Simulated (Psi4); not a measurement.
# AsF3 (arsenic trifluoride) at B3LYP/cc-pVDZ

What is the vertical singlet–triplet gap of AsF3 (arsenic trifluoride) at B3LYP/cc-pVDZ? 

The results are computed with Psi4 1.11.

20 further runs of the same task are left out: 19 that didn't finish, 1 set aside as unsound or not needed.

**Measured values to compare with.**

From NIST CCCBDB, for the gas: dipole moment 2.59 D.

How close the calculation comes is told below.

### 1 The structure to begin with

AsF3 has 4 atoms, charge 0, and is taken as a singlet. SMILES: `F[As](F)F`. The coordinates come from a PBE0-D4/def2-TZVP relaxation.

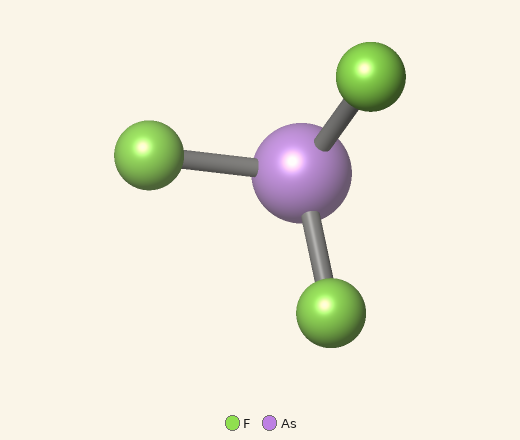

Viewed from a chosen angle; fluorine green, arsenic purple.

### 2 The energy at B3LYP/cc-pVDZ

calc.py reads:

```python
import psi4

psi4.set_memory('2200 MB')
psi4.set_num_threads(1)
psi4.core.set_output_file('run.log', False)

m = psi4.geometry("""
F     -0.445870     0.395590     1.362650
As    -0.461950    -0.457240    -0.125630
F      1.203970    -0.865930    -0.112740
F     -0.296160     0.927580    -1.124280
symmetry c1
no_reorient
no_com
""")

options = {'basis': 'cc-pVDZ', 'puream': True, 'e_convergence': 1e-09, 'd_convergence': 1e-08, 'scf_type': 'pk', 'dft_radial_points': 99, 'dft_spherical_points': 590}
psi4.set_options(options)

E, wfn = psi4.energy("b3lyp", return_wfn=True)
psi4.oeprop(wfn, "MAYER_INDICES", "QUADRUPOLE", "LOWDIN_CHARGES", title="B3LYP")
print(f'b3lyp energy: {E:.10f} Eh')
```

Command:

```console
$ python calc.py
```

run.log:

```text
[...]
  Running in c1 symmetry.
[...]
  Nuclear repulsion =  325.340009706749868
[...]
  Multiplicity = 1
[...]
  Nalpha       = 30
  Nbeta        = 30
[...]
    Number of basis functions: 69
[...]
   @RKS iter   1: -2535.19724665341164   -3.19216e+00   1.38212e-02 ADIIS/DIIS
[...]
   @RKS iter  10: -2535.48521726956187   -7.27596e-12   1.95769e-09 DIIS
[...]
    Orbital Energies [Eh]
    ---------------------
    Doubly Occupied:
       1A   -426.010291     2A    -53.989810     3A    -48.278823
       4A    -48.278823     5A    -48.277181     6A    -24.705998
       7A    -24.705978     8A    -24.705972     9A     -7.133077
      10A     -5.190905    11A     -5.190905    12A     -5.184056
      13A     -1.778146    14A     -1.778146    15A     -1.771804
      16A     -1.771803    17A     -1.768365    18A     -1.225719
      19A     -1.182650    20A     -1.182643    21A     -0.659543
      22A     -0.510439    23A     -0.510436    24A     -0.481759
      25A     -0.442449    26A     -0.442447    27A     -0.415998
      28A     -0.415994    29A     -0.407923    30A     -0.342545
[...]
  @RKS Final Energy: -2535.48521726956187
   => Energetics <=
    Nuclear Repulsion Energy =            325.3400097067498677
    One-Electron Energy =               -4179.0015634957017028
    Two-Electron Energy =                1410.4615782725304598
    DFT Exchange-Correlation Energy =     -92.2852417531407383
    Empirical Dispersion Energy =           0.0000000000000000
    VV10 Nonlocal Energy =                  0.0000000000000000
    Total Energy =                      -2535.4852172695623267
[...]
 Multipole Moments:
 ------------------------------------------------------------------------------------
     Multipole            Electronic (a.u.)      Nuclear  (a.u.)        Total (a.u.)
 ------------------------------------------------------------------------------------
 L = 1.  Multiply by 2.5417464519 to convert [e a0] to [Debye]
 Dipole X            :         20.2709497          -20.9511857           -0.6802360
 Dipole Y            :         20.0640663          -20.7374010           -0.6733346
 Dipole Z            :          5.5127252           -5.6977510           -0.1850259
 Magnitude           :                                                    0.9748513
 L = 2.  Multiply by 1.3450342976 to convert [e a0^2] to [Debye ang]
 Quadrupole XX       :       -104.1988833           80.9439643          -23.2549190
 Quadrupole XY       :         24.4372733          -23.1137219            1.3235514
[...]
```

Standard output:

```text
b3lyp energy: -2535.4852172696 Eh
```

Run time: 49 s. Hardware: 1 thread of Intel Xeon at 2.50GHz (Skylake/Cascade Lake), shared host; peak memory 0.82 GiB.

### 3 The triplet

calc.inp reads:

```
memory 2.2 GB

molecule geom {
  0 3
  F     -0.445870     0.395590     1.362650
  As    -0.461950    -0.457240    -0.125630
  F      1.203970    -0.865930    -0.112740
  F     -0.296160     0.927580    -1.124280
  symmetry c1
  no_reorient
  no_com
}

set globals {
  basis                cc-pVDZ
  reference            uks
  puream               true
  e_convergence        1e-09
  d_convergence        1e-08
  scf_type             pk
  dft_radial_points    99
  dft_spherical_points 590
  maxiter              100
}

energy_value, wavefunction = energy("b3lyp", return_wfn=True)
```

Command:

```console
$ psi4 -n 1 calc.inp calc.out
```

calc.out:

```text
[...]
  Running in c1 symmetry.
[...]
  Nuclear repulsion =  325.340009706749868
[...]
  Multiplicity = 3
[...]
  Nalpha       = 31
  Nbeta        = 29
[...]
    Number of basis functions: 69
[...]
   @UKS iter   1: -2534.93936897391177   -2.93428e+00   1.37797e-02 ADIIS/DIIS
[...]
   @UKS iter  19: -2535.25507832577250    2.72848e-12   6.61769e-09 DIIS
[...]
   @S^2 Observed:                2.003905958E+00
[...]
    Orbital Energies [Eh]
    ---------------------
    Alpha Occupied:
       1A   -426.016527     2A    -53.995354     3A    -48.285086
       4A    -48.284722     5A    -48.282822     6A    -24.730106
       7A    -24.730090     8A    -24.726621     9A     -7.141254
      10A     -5.200581    11A     -5.200438    12A     -5.191635
      13A     -1.788971    14A     -1.786779    15A     -1.781834
      16A     -1.779515    17A     -1.776282    18A     -1.246565
      19A     -1.205778    20A     -1.205236    21A     -0.684488
      22A     -0.538474    23A     -0.534200    24A     -0.504183
      25A     -0.464253    26A     -0.463435    27A     -0.434301
      28A     -0.433748    29A     -0.426332    30A     -0.392408
      31A     -0.117053
[...]
  @UKS Final Energy: -2535.25507832577250
   => Energetics <=
    Nuclear Repulsion Energy =            325.3400097067498677
    One-Electron Energy =               -4178.2080713191244286
    Two-Electron Energy =                1409.8677571409907614
    DFT Exchange-Correlation Energy =     -92.2547738543886027
    Empirical Dispersion Energy =           0.0000000000000000
    VV10 Nonlocal Energy =                  0.0000000000000000
    Total Energy =                      -2535.2550783257725016
[...]
 Multipole Moments:
 ------------------------------------------------------------------------------------
     Multipole            Electronic (a.u.)      Nuclear  (a.u.)        Total (a.u.)
 ------------------------------------------------------------------------------------
 L = 1.  Multiply by 2.5417464519 to convert [e a0] to [Debye]
 Dipole X            :         20.3275237          -20.9511857           -0.6236620
 Dipole Y            :         20.2009865          -20.7374010           -0.5364145
 Dipole Z            :          5.6716567           -5.6977510           -0.0260943
 Magnitude           :                                                    0.8230284
[...]
```

Run time: 58 s. Hardware: 1 thread of Intel Xeon at 2.50GHz (Skylake/Cascade Lake), shared host; peak memory 0.81 GiB.

### 4 Results

Level: B3LYP/cc-pVDZ.

```
                                        quantity           value
                           singlet: total energy  -2535.48522 Eh
                          singlet: dipole moment          2.48 D
                            singlet: HOMO energy        -9.32 eV
                            singlet: LUMO energy        -0.81 eV
                          singlet: HOMO–LUMO gap         8.51 eV
                           triplet: total energy  -2535.25508 Eh
                          triplet: dipole moment          2.09 D
     triplet: HOMO energy (highest over α and β)        -3.19 eV
                                   triplet: ⟨S²⟩           2.004
vertical energy of the triplet above the singlet        6.262 eV
```

What this shows: At this shape the triplet lies 6.26 eV (604 kJ/mol) above the singlet. At B3LYP/cc-pVDZ: The measured dipole moment is 2.59 D (NIST CCCBDB); the computed value is 0.11 D (4 %) too low.
